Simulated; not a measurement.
# From PBEsol to G0W0: CdBr2 (layers cut from the bulk crystal)

Aim: the quasiparticle gap of CdBr2 (layers cut from the bulk crystal), starting from PBEsol.

Method: PBEsol, then G0W0 on it, plane waves, PAW.

## Step 1: Set-up

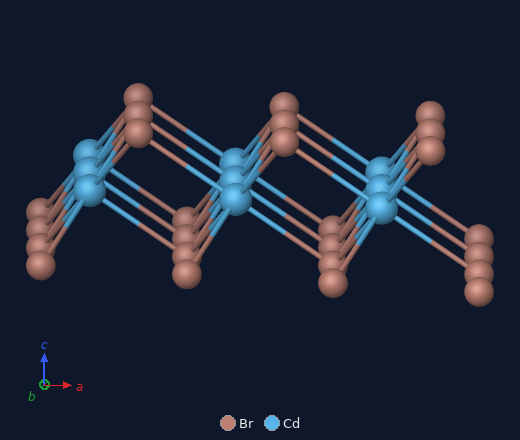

The starting structure, seen nearly edge on (bromine pink, cadmium blue). 3×3×1 cells are drawn. Bonds to atoms that aren't drawn are left out. Some periodic images of atoms are drawn too.

The cell holds 3 atoms: 2 Br and 1 Cd. Its edges and angles: a = 3.985 Å, b = 3.985 Å, c = 33.500 Å, α = 90.0°, β = 90.0°, γ = 120.0°. It derives from CdBr2. Vacuum lies along c.

The start is a generated structure, not a measured one. The default PAW set here is soft_2. Its files were made with PBE. The Coulomb interaction is cut off across the vacuum.

## Step 2: Relaxing the structure

The structure is relaxed first.

This step: DFT, PBEsol-D3(BJ), plane waves, PAW.

Contents of input.yaml:

```yaml
crystal:
  lattice:
    - [3.985, 0.0, 0.0]
    - [-1.9925, 3.4511112341, 0.0]
    - [0.0, 0.0, 33.5]
  atoms:
    - { symbol: Br, position: [0.0, 0.0, 0.4531305952] }
    - { symbol: Cd, position: [0.33333333, 0.66666667, 0.5] }
    - { symbol: Br, position: [0.66666667, 0.33333333, 0.5468694048] }
  periodic: [true, true, false]
kpoints:
  mp_grid: { grid: [6, 6, 1] }
hamiltonian:
  xc: pbesol
  dispersion: d3bj
scf:
  occupations: { method: fermi_dirac, width: 0.02 }
relax:
  f_tol: 0.01
  max_steps: 100
  cell: {}
```

Launch:

```
> dft run input.yaml --threads 4 --pin off --max-ram 17510MiB --backend cpu --events-out ev --progress --plain --runs-dir out
```

Numbers of over 12 decimals in the logs are rounded to 6 here.

The log of the run:

```text
Engine: dft, aarch64-unknown-linux-gnu
Pseudopotentials: kind: paw
Pseudopotential: Br, paw, valence charge 7, recommended cutoff 420 eV (normal), Br.paw
Pseudopotential: Cd, paw, valence charge 20, recommended cutoff 420 eV (normal), Cd.paw
Functional definition: PBEsol
  exchange = pbesol_x
  correlation = pbesol_c
Crystal: 3 atoms, lattice volume = 460.715 Å³
Basis set: ecut = 420 eV, 9063 PW (Γ), exchange–correlation on 54×54×450 points (8 copies of the dense FFT grid, shifted against one another)
Bands: 21, of which v1, the nominal top of the filled ones, is band 17 counted from 1 (16 counted from 0)
Symmetry: 12 space group operations
Space group: P-3m1 (ITA 164), of the structure as read, at distance tolerance 7.7e-5 Å
k-points: 7 of 36
Non-local potential: Br, projectors of the file, l = 0: 2, l = 1: 2, l = 2: 2
Non-local potential: Cd, projectors of the file, l = 0: 3, l = 1: 2, l = 2: 2, l = 3: 1
PAW form: soft (Blöchl's): semilocal exchange-correlation on the pseudo side does not see the compensation charge
PAW frozen core: Br, regenerated for the run's functional, and the local potential with it (the file was generated under x = pbe(κ = 0.804, μ = 0.219515), c = pbe(β = 0.066725))
PAW frozen core: Cd, regenerated for the run's functional, and the local potential with it (the file was generated under x = pbe(κ = 0.804, μ = 0.219515), c = pbe(β = 0.066725))
PAW one-centre angular grid: Br, 110 points (default); XC on 64 Gauss nodes
PAW one-centre angular grid: Cd, 590 points (default); XC on 64 Gauss nodes
Initial density: superposition of atomic densities (neutral atoms: chi_scale 0, normalization atom), corrected by the library's trained network
Initial wavefunctions: pseudopotential atomic-orbital guess
Functional: x = pbesol(κ = 0.804, μ = 0.123457), c = pbesol(β = 0.046)
SCF iter   1: F=—  HF=-13660.041883 eV  |F-HF|=—  |Δ(HF+E_count)|=         —  Δρ=1.49e-3  dr2=1.29e-2  ethr=1.77e-3  ⟨swp⟩=18.7  Hψ=1326  notcnv=0
preconditioner: auto → Resta (q_TF=auto, 1.767 Å⁻¹)  ε∞=1.6  [insulator: Δε(μ)=3.239 eV  Ē_g=11.767 eV  σ=0.020 eV  W_gap=1.00  n_scr=18 (ndim 8)  ℏωp=8.8 eV  f_vac=0.794  D(μ)=0.00/eV (n_scr^D=0)  ε∞_Penn≈1.6  vacuum switching on, ρ_ref=1.0e-2 e/Å³]
SCF iter   2: F=—  HF=-13660.040019 eV  |F-HF|=—  |Δ(HF+E_count)|=   1.86e-3  Δρ=4.94e-4  dr2=8.72e-4  ethr=3.80e-5  ⟨swp⟩=4.3  Hψ=453  notcnv=0
SCF iter   3: F=—  HF=-13660.040084 eV  |F-HF|=—  |Δ(HF+E_count)|=   6.45e-5  Δρ=1.68e-4  dr2=1.01e-4  ethr=2.57e-6  ⟨swp⟩=3.6  Hψ=344  notcnv=0
SCF iter   4: F=—  HF=-13660.040138 eV  |F-HF|=—  |Δ(HF+E_count)|=   5.44e-5  Δρ=4.85e-5  dr2=1.17e-5  ethr=2.97e-7  ⟨swp⟩=3.3  Hψ=247  notcnv=0
SCF iter   5: F=—  HF=-13660.040121 eV  |F-HF|=—  |Δ(HF+E_count)|=   1.73e-5  Δρ=9.84e-6  dr2=4.12e-7  ethr=3.45e-8  ⟨swp⟩=2.9  Hψ=303  notcnv=0
SCF iter   6: F=-13660.040121 eV  HF=-13660.040121 eV  |F-HF|=2.96e-8  |Δ(HF+E_count)|=   2.54e-7  Δρ=2.59e-6  dr2=2.06e-8  ethr=2.94e-10  ⟨swp⟩=6.9  Hψ=731  notcnv=0
SCF 1 converged in 6 iterations: F = -13660.040121 eV  dr2 = 2.06e-8
  greatest PAW one-centre occupation: 1.000 electrons in one spin orbital (limit 2), on the Cd atom at site 1 (counted from 0), in its partial waves of l = 0
relax step   1: F+E_penalty+E_count = -13660.04012096 eV  Δ(F+E_penalty+E_count) = +0.000e0 eV  max|allowed force component| = 1.673e-1 eV/Å  Δτ_max = 0.0000 Å  P = -1.043 N/m  Ω = 460.715 Å³  fix = [c, alpha, beta]  reactions: c +0.000 N/m  (6 SCF iters, dr2 threshold 1.00e-7 eV, accepted)
[...]
relax step   2: F+E_penalty+E_count = -13660.04827394 eV  Δ(F+E_penalty+E_count) = -8.153e-3 eV  max|allowed force component| = 1.446e-1 eV/Å  Δτ_max = 0.0409 Å  P = -0.061 N/m  Ω = 454.297 Å³  energy of the carried Pulay correction = +1.748e-4 eV  fix = [c, alpha, beta]  reactions: c -0.000 N/m  (5 SCF iters, dr2 threshold 3.00e-7 eV, accepted)
[...]
relax step   3: F+E_penalty+E_count = -13660.05409795 eV  Δ(F+E_penalty+E_count) = -5.824e-3 eV  max|allowed force component| = 2.340e-2 eV/Å  Δτ_max = 0.0287 Å  P = -0.198 N/m  Ω = 450.597 Å³  energy of the carried Pulay correction = +2.767e-4 eV  fix = [c, alpha, beta]  reactions: c -0.000 N/m  (5 SCF iters, dr2 threshold 3.00e-7 eV, accepted)
[...]
relax step   4: F+E_penalty+E_count = -13660.05568767 eV  Δ(F+E_penalty+E_count) = -1.590e-3 eV  max|allowed force component| = 8.140e-3 eV/Å  Δτ_max = 0.0165 Å  P = -0.057 N/m  Ω = 445.596 Å³  energy of the carried Pulay correction = +4.157e-4 eV  fix = [c, alpha, beta]  reactions: c -0.000 N/m  (5 SCF iters, dr2 threshold 5.70e-8 eV, accepted)
[...]
relax step   5: F+E_penalty+E_count = -13660.05575117 eV  Δ(F+E_penalty+E_count) = -6.350e-5 eV  max|allowed force component| = 1.551e-3 eV/Å  Δτ_max = 0.0007 Å  P = -0.005 N/m  Ω = 444.778 Å³  energy of the carried Pulay correction = +4.386e-4 eV  fix = [c, alpha, beta]  reactions: c -0.000 N/m  (4 SCF iters, dr2 threshold 4.70e-9 eV, accepted)
[...]
relax step   6: F+E_penalty+E_count = -13660.05527488 eV  Δ(F+E_penalty+E_count) = +4.763e-4 eV  max|allowed force component| = 1.474e-3 eV/Å  Δτ_max = 0.0000 Å  P = -0.003 N/m  Ω = 444.778 Å³  fix = [c, alpha, beta]  reactions: c -0.000 N/m  stress off target by 3.03e-3 N/m on what of the cell is left free  SCF on the basis re-selected at this cell (its energy is not comparable with the rows above)  (6 SCF iters)
basis re-selected at this cell: Δ(F+E_penalty+E_count) = +4.763e-4 eV, ΔP = +0.002 N/m vs the last step (what re-selecting the basis moved, of the pressure what is left beyond the Pulay correction that the steps carried, after the strain that the cell walked since its last selection, with what the two solves' SCF thresholds leave and, on support functions, any second-order correction that the steps lacked; it is no m [...]
SCF converged after 6 iterations
Free energy (F): -13660.055275 eV
Harris-Foulkes:  -13660.055275 eV  (|F-HF|=8.55e-11)
Internal energy: -13660.055275 eV  (E = F + TS)
E sigma→0 (E₀):  -13660.055275 eV
Fermi energy:    -5.412012 eV
--- Per-component energies (eV) ---
  E_band       = -952.505619
  E_kinetic    = 771.420655
  E_local      = -59915.248985  (includes V_loc(G=0)·N_el)
  E_nonlocal   = 179.442457
  E_hartree    = 29502.374662
  E_xc         = -697.502352
  E_vxc        = -427.391586  (∫ρ·V_xc dr)
  E_paw        = -8421.249840  (= ΣΔE_a)
  E_vpaw       = -565.477491  (= ΣTr[D̂ρ^β])
  E_aug_tail   = 0.000012  (compensation charges beyond the density's cutoff)
  E_ewald      = 24920.677034
  E_disp       = -0.495417  (pairwise vdW)
  E_core_change = 0.526500  (= ΣΔE_core)
  E_smearing   = -0.000000  (= −TS)
  E_closure    = 0.000000  (closes the sum)
  Σ components = -13660.055275   (vs F -13660.055275, Δ=0.00e0)
--- Forces (eV/Å), atoms counted from 1 ---
  atom   1  Br     0.00000000    -0.00000000     0.00147378
  atom   2  Cd     0.00000000     0.00000000     0.00000000
  atom   3  Br    -0.00000000     0.00000000    -0.00147378
  max |Σ_I F_I| component: 0.00e0 eV/Å
--- 2D stress c σ (N/m, compression-positive) ---
       -0.003029      -0.000000       0.000000
        0.000000      -0.003029       0.000000
        0.000000       0.000000      -0.000000
  P = ½ c Tr σ = -0.0030 N/m
--- Relaxed structure (5 steps of the walk, 5 accepted, 1 SCFs on fresh bases) ---
  F+E_penalty+E_count = -13660.05527488 eV   max|allowed force component| = 1.474e-3 eV/Å   (the final SCF, on the basis selected at the relaxed cell)
  cell:  # Å, volume = 444.7776 Å³
    - [3.915468, 0, 0]
    - [-1.957734, 3.390895, 0]
    - [0, 0, 33.5]
  atoms:
    - { symbol: Br, position: [0, 0, 0.452981] }
    - { symbol: Cd, position: [0.333333, 0.666667, 0.5] }
    - { symbol: Br, position: [0.666667, 0.333333, 0.547019] }
```

Wall time 5.8 s (4 threads of Arm Neoverse V2, shared host); peak memory 0.65 GiB.

Step by step:

```
step  energy less that of the first step (eV)  largest force component (eV/Å)  volume (Å³)
   1                                   0.0000                          0.1673       460.71
   2                                  -0.0082                          0.1446       454.30
   3                                  -0.0140                          0.0234       450.60
   4                                  -0.0156                          0.0081       445.60
   5                                  -0.0156                          0.0016       444.78
  6*                                  -0.0152                          0.0015       444.78
```

Relaxation steps marked * repeat the geometry before them on a plane-wave basis chosen anew for their cell, so energy and pressure can jump there.

The run keeps the 12 symmetry operations that it works with, so distortions that break them were not tested.

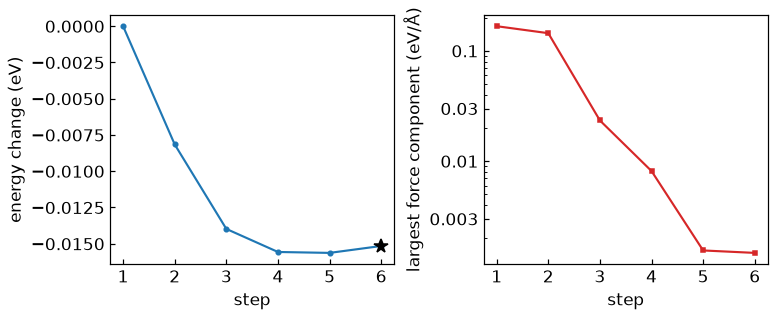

Energy and largest force along the relaxation. Stars mark steps on a basis chosen anew.

```
cell as run  before  after  change
      a (Å)   3.985  3.915  -1.7 %
      b (Å)   3.985  3.915  -1.7 %
```

Final coordinates:

```xyz
3
Lattice="3.9155 0.0000 0.0000 -1.9577 3.3909 0.0000 0.0000 0.0000 33.5000" Properties=species:S:1:pos:R:3
Br    0.0000    0.0000   15.1749
Cd    0.0000    2.2606   16.7500
Br    1.9577    1.1303   18.3251
```

## Step 3: Bands along the symmetry lines

Levels along a band path and on the mesh show where this functional puts the band edges.

This step: DFT, PBEsol, plane waves, PAW.

The cell differs from the one that the last finished run ended in (c 33.500 → 29.500 Å).

Contents of input.yaml:

```yaml
crystal:
  lattice:
    - [3.9154684007, 0.0, 0.0]
    - [-1.9577342004, 3.3908951027, 0.0]
    - [0.0, 0.0, 29.5]
  atoms:
    - { symbol: Br, position: [0.0, 0.0, 0.446605206] }
    - { symbol: Cd, position: [0.3333333333, 0.6666666667, 0.5] }
    - { symbol: Br, position: [0.6666666667, 0.3333333333, 0.553394794] }
  periodic: [true, true, false]
kpoints:
  mp_grid: { grid: [6, 6, 1] }
  band_path:
    path:
      - [0, 0, 0]
      - [0.5, 0, 0]
      - [0.3333333333333, 0.3333333333333, 0]
      - [0, 0, 0]
    npoints: 10
hamiltonian:
  xc: pbesol
scf:
  occupations: { method: fermi_dirac, width: 0.02 }
  n_extra_bands: 5
output:
  eigenvalues: true
  forces: true
  stress: true
  write_density: true
  write_potential: true
  elf: true
  volumetric_format: npy
```

The log of the run:

```text
[...]
Crystal: 3 atoms, lattice volume = 391.670 Å³
Basis set: ecut = 420 eV, 7755 PW (Γ), exchange–correlation on 54×54×400 points (8 copies of the dense FFT grid, shifted against one another)
Bands: 22, of which v1, the nominal top of the filled ones, is band 17 counted from 1 (16 counted from 0)
Symmetry: 12 space group operations
[...]
k-points: 7 of 36
[...]
SCF iter   1: F=—  HF=-13659.561285 eV  |F-HF|=—  |Δ(HF+E_count)|=         —  Δρ=1.63e-3  dr2=1.28e-2  ethr=1.77e-3  ⟨swp⟩=18.9  Hψ=1431  notcnv=0
[...]
SCF iter   7: F=-13659.559853 eV  HF=-13659.559853 eV  |F-HF|=1.11e-9  |Δ(HF+E_count)|=   6.00e-8  Δρ=1.17e-6  dr2=2.72e-9  ethr=2.94e-10  ⟨swp⟩=12.3  Hψ=1268  notcnv=0
SCF 1 converged in 7 iterations: F = -13659.559853 eV  dr2 = 2.72e-9
[...]
NSCF: frozen V_eff on 31 k-points
SCF converged after 7 iterations
Free energy (F): -13659.559853 eV
[...]
Internal energy: -13659.559853 eV  (E = F + TS)
E sigma→0 (E₀):  -13659.559853 eV
Fermi energy:    -5.412004 eV
[...]
--- Forces (eV/Å), atoms counted from 1 ---
  atom   1  Br    -0.00000000    -0.00000000    -0.03374790
  atom   2  Cd     0.00000000     0.00000000     0.00000000
  atom   3  Br     0.00000000     0.00000000     0.03374790
  max |Σ_I F_I| component: 1.85e-17 eV/Å
--- 2D stress c σ (N/m, compression-positive) ---
        0.598286       0.000000       0.000000
        0.000000       0.598286       0.000000
        0.000000       0.000000       0.000000
  P = ½ c Tr σ = 0.5983 N/m
--- Band table (eV; the first three rows and the last of 7) ---
  k-point 0: bands = [... 13 lower, -7.5651, -7.5651, -7.0970, -7.0970, -3.7458, -1.8499 (-1.8498°), -0.2707 (-0.2802°), -0.1610, ... 1 higher]
  k-point 1: bands = [... 13 lower, -7.9354, -7.8266, -7.7588, -7.1449, -3.0352, -0.9827 (-0.9827°), -0.1691 (-0.1704°), 0.0268, ... 1 higher]
  k-point 2: bands = [... 13 lower, -8.5887, -8.3105, -7.5967, -7.2322, -2.9673, -1.0534, 0.6095 (0.6093°), 0.9201, ... 1 higher]
  k-point 6: bands = [... 13 lower, -9.4581, -9.1787, -7.6421, -7.6421, -2.6607, 0.2222, 0.2222, 2.1261, ... 1 higher]
  ° read free of the cell's end (the report's vacuum.weakly_bound_levels)
```

Wall time 2.7 s (4 threads); peak memory 0.6 GiB.

This step gave:

```yaml
filled_bands: 17
gap: 3.351 eV
valence_top_at: Γ
conduction_bottom_at: Γ
least_direct_gap: 3.351 eV
cell_height: 29.5 Å
thickness_between_outer_atoms: 3.150 Å
ionisation_potential_top_face: 7.097 eV
electron_affinity_top_face: 3.746 eV
```

Over mesh and path the gap is 3.351 eV, direct, at k = Γ.

The electronic bands at the labelled points (eV, zero at the top of the highest nominally filled band):

```
point  band 14  band 15  band 16  band 17  band 18  band 19  band 20  band 21
    Γ    -0.47    -0.47     0.00     0.00     3.35     5.25     6.83     6.94
    M    -1.59    -1.44    -0.39    -0.18     3.76     5.97     7.91     7.95
    K    -2.36    -2.08    -0.55    -0.55     4.44     7.32     7.32     9.22
    Γ    -0.47    -0.47     0.00     0.00     3.35     5.25     6.83     6.94
```

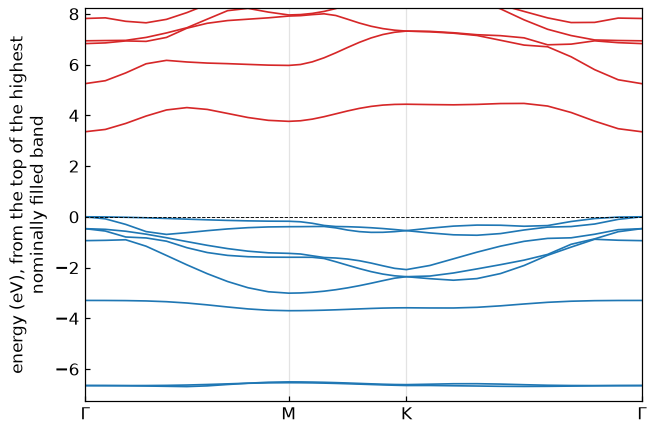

Electronic bands along the path; lines of filled and empty bands in two colours.

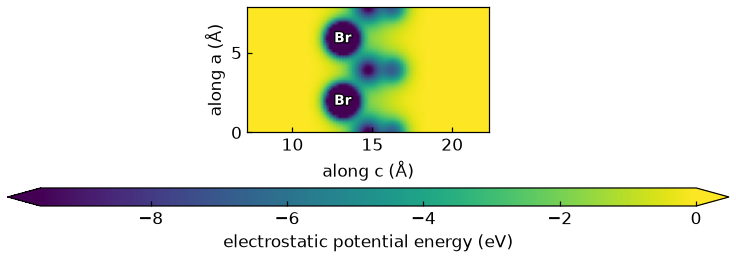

Electrostatic potential energy in the ca plane at fractional y = 0.000, with atoms of Br within 0.2 Å of it. With pseudopotentials it is smooth inside the atoms' cores, unlike the true potential. The map starts off the cell's origin, so that atoms lie inside it. The far vacuum is left out of the map.

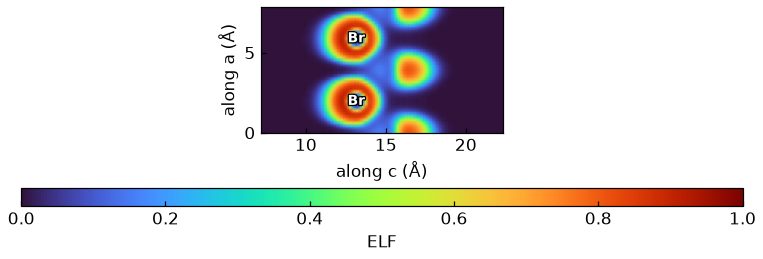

ELF in the ca plane at fractional y = 0.000, with atoms of Br within 0.2 Å of it. It is the smooth field of the valence electrons, not physical close to the nuclei. The map starts off the cell's origin, so that atoms lie inside it. The far vacuum is left out of the map.

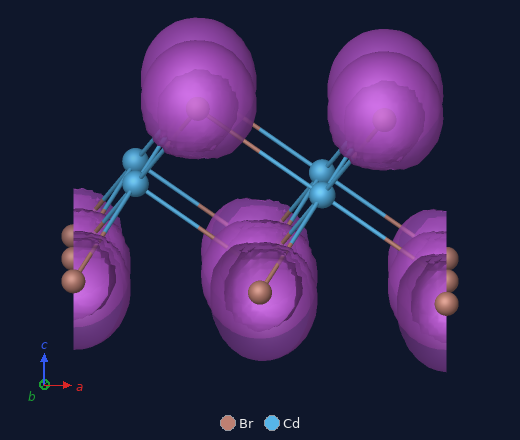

Surface of ELF = 0.83. 2×2×1 cells are drawn. Bonds to atoms that aren't drawn are left out.

(Part 1 of 2 ends here.)

[Paths, hosts, dates, memory and timing lines, banners, echoed tables and standing remarks are left out of the program output.]

[Logs are printed without paths, hosts, clocks, repeated set-up lines and the standing remarks that a program may print on its own settings, such as how far it seeks lower states.]

[Runs of the session that timed out or met a known fault of the program may be left out.]

[Cells called generated may have been cut or substituted from an entry of the Crystallography Open Database or the Materials Project.]

[Hosts, paths, dates, database ids (printed as entryN), source tags and the programs' standing remarks are cut or masked in the printed files.]
